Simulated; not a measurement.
# NH₃O (triplet): inputs that go wrong at distance O1–H3 along a hydrogen transfer = 1.362 Å

2 inputs are run for NH₃O (triplet) as typed; the log has to tell whether the result can be used and what must change.

Method: the settings change from run to run; program: unnamed code, Gaussian basis.

**1. The system**

The geometry derives from fragments relaxed apart (PBE0/def2-TZVP) and kept rigid, so it is no stationary point. A hydrogen atom is moved between rigid fragments.

5 atoms, charge 0, spin multiplicity 3.

Atoms are counted from 1 here; the program's logs count them from 0.

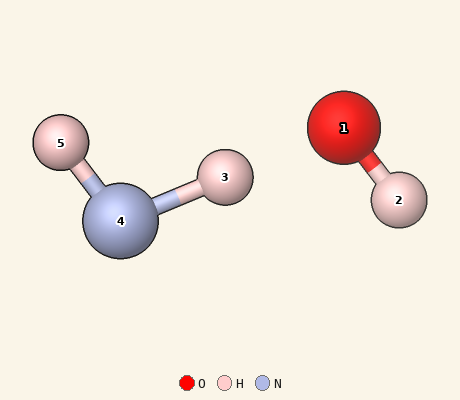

The structure; oxygen red, hydrogen pink, nitrogen light blue; atoms are numbered from 1 in the order of the file.

**2. Try 1**

Contents of in.yaml:

```yaml
crystal:
  periodic: [false, false, false]
  atoms:
    - {symbol: O, position_ang: [-1.207247, 0.002370, 0.000000]}
    - {symbol: H, position_ang: [-1.456556, 0.928945, 0.000000]}
    - {symbol: H, position_ang: [0.154753, 0.002370, 0.000000]}
    - {symbol: N, position_ang: [1.355753, 0.002370, 0.000000]}
    - {symbol: H, position_ang: [1.624835, -1.001857, 0.000000]}
basis:
  gaussian: {orbitals: cc-pVDZ}
magnetization: {spin_polarized: false, initial_magnetization: 2}
correlation: {method: sc_nevpt2, electrons: outside_noble_gas, active_space: {window: {electrons: 14, orbitals: 8}}}
output: {forces: true}
```

The run is started by

```bash
$ dft run in.yaml --threads 1 --pin off --events-out ev --progress --plain --max-ram 2393MiB
```

Log:

```text
Functional definition: HF
  name "HF"
  cite "Fock, Z. Phys. 61, 126 (1930) doi:10.1007/BF01340294"
  parent pbe
  exchange = exact_x
  correlation = 0
396 factors; integrals over basis functions are off by at most 1.4e-3 eV
mean field evaluation 1: about -3559.0662 eV, gradient 3.3e1 eV
mean field evaluation 2: about -3559.0897 eV, gradient 3.3e1 eV
mean field evaluation 4: about -3560.3789 eV, gradient 2.0e1 eV
mean field evaluation 8: about -3561.6847 eV, gradient 1.2e0 eV
mean field evaluation 16: about -3562.2642 eV, gradient 2.5e-1 eV
mean field evaluation 32: about -3562.0968 eV, gradient 4.6e-1 eV
mean field evaluation 64: about -3560.9615 eV, gradient 2.1e1 eV
mean field -3562.26931463 eV, -130.9109827199 hartree, gradient 8.3e-6 eV, S^2 2.000000; 6 other end points of the search recorded, 0 dependent functions left out
reference -3562.26931463 eV, -130.9109827199 hartree; 10, 8 occupied and 33, 35 virtual orbitals, 396 factors
state -3562.27661101 eV, -130.9112508570 hartree
state -3562.27661101 eV, -130.9112508570 hartree; corrected -3570.06186836 eV, -131.1973537874 hartree
the calculation of the forces begins
Error: an active orbital is full or empty, and SC-NEVPT2 has no forces then: leave it out of the active space
```

Wall time 0.84 s (1 thread of Arm Neoverse V2, shared host).

**Diagnosis.** The run stopped with an error. It says: «an active orbital is full or empty, and SC-NEVPT2 has no forces then: leave it out of the active space». Cure: drop the forces, or choose an active space whose orbitals are all partly filled.

**3. Try 2**

Contents of in.yaml:

```yaml
crystal:
  periodic: [false, false, false]
  atoms:
    - {symbol: O, position_ang: [-1.207247, 0.002370, 0.000000]}
    - {symbol: H, position_ang: [-1.456556, 0.928945, 0.000000]}
    - {symbol: H, position_ang: [0.154753, 0.002370, 0.000000]}
    - {symbol: N, position_ang: [1.355753, 0.002370, 0.000000]}
    - {symbol: H, position_ang: [1.624835, -1.001857, 0.000000]}
basis:
  gaussian: {orbitals: def2-mTZVP}
magnetization: {spin_polarized: false, initial_magnetization: 2}
correlation: {method: fic_mrcisd_q, electrons: outside_noble_gas, active_space: {window: {electrons: 4, orbitals: 4}, states: [{multiplicity: 3, weights: [1, 1]}], root: 5}}
```

Same command.

Log:

```text
Error: the active space averages no state 5, counted from zero
```

Run time: 0.03 s. Hardware: 1 thread of Arm Neoverse V2, shared host.

**Diagnosis.** The run was refused. The root asked for lies beyond the states averaged. Fix: average more states or name a lower root.

**4. Summary**

| try | level | ended | cause | time |
| --- | --- | --- | --- | --- |
| 1 | NEVPT2(14,8)/cc-pVDZ | stopped by an error | an active orbital is full or empty, and SC-NEVPT2 has no forces then: leave it out of the active space | 0.84 s |
| 2 | MRCISD+Q(4,4)/def2-mTZVP | refused | the root asked for lies beyond the states averaged | 0.03 s |

1 stopped by an error, 1 refused.
